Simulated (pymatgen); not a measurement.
# TiH₂SO₆: powder lines when the lattice is scaled

TiH₂SO₆ (space group P2₁2₁2₁, No. 19), a = 5.133 Å, b = 8.614 Å and c = 9.818 Å. Kinematic patterns for Mo Kα radiation (0.7107 Å), computed for this cell and for copies with all axes scaled by −2.0 % and +2.0 %.

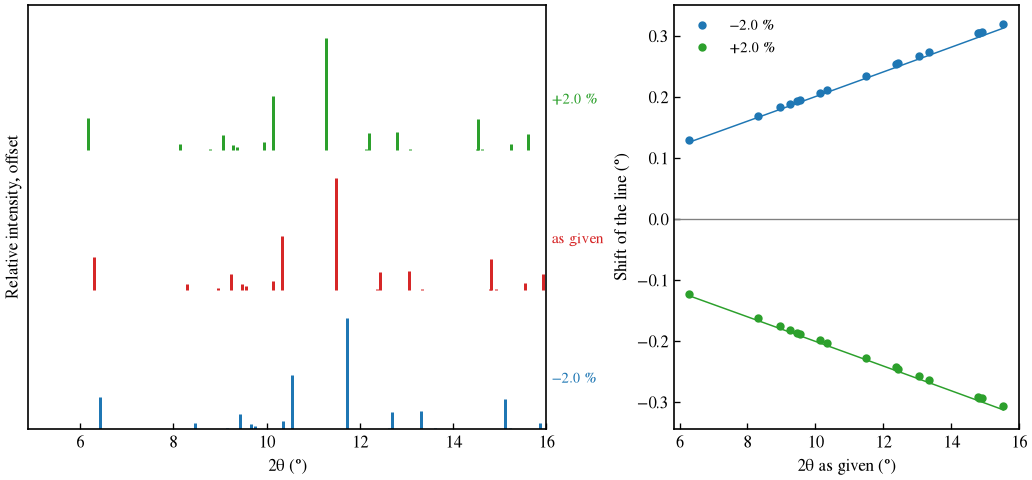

When every axis shrinks by 2.0 %, (011) at 6.29° moves by 0.13° and (113) at 15.54° by 0.32°. Differentiating Bragg's law gives Δ(2θ) = −2 tan θ · Δd/d (the curves on the right), so the same strain shifts lines at high angles most. That's why lattice constants are best taken from them.

What the underlying runs cost (pymatgen, X-ray powder pattern, TiH2SO6): 3 runs, 1.2 to 1.3 s each, on 1 thread of Arm Neoverse V2, shared host.
